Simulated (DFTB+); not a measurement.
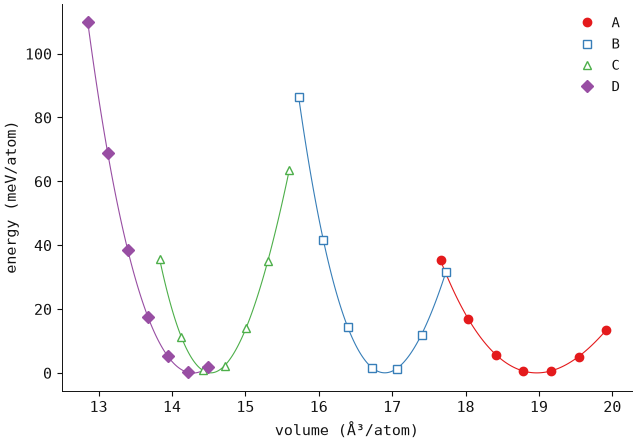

Plotted: energy against volume, with one curve for each element, for Os, Rh, Ta and W (all in space group Fm-3m (No. 225)). The labels are replaced by letters.

Method: tight-binding or semiempirical theory, no spin polarisation; energies at scaled volumes of the given cell, shape and fractions fixed, counted from the fit's minimum, third-order Birch-Murnaghan fit (DFTB+ 25.1). Level: GFN1-xTB.

occupations Fermi–Dirac; smearing width 0.05 eV; potentials the method's own minimal valence basis.

**Which letter stands for which compound?**

A: Ta; B: W; C: Os; D: Rh.

Limits of the calculation: coarse k mesh (W); older periodic electrostatics.

Timing: 32 timed runs behind this needed 1.3 to 24 s of wall time each (median 2.5 s), on one thread of various AMD EPYC and Intel Xeon processors. The hosts were shared with other jobs, which can slow a run.
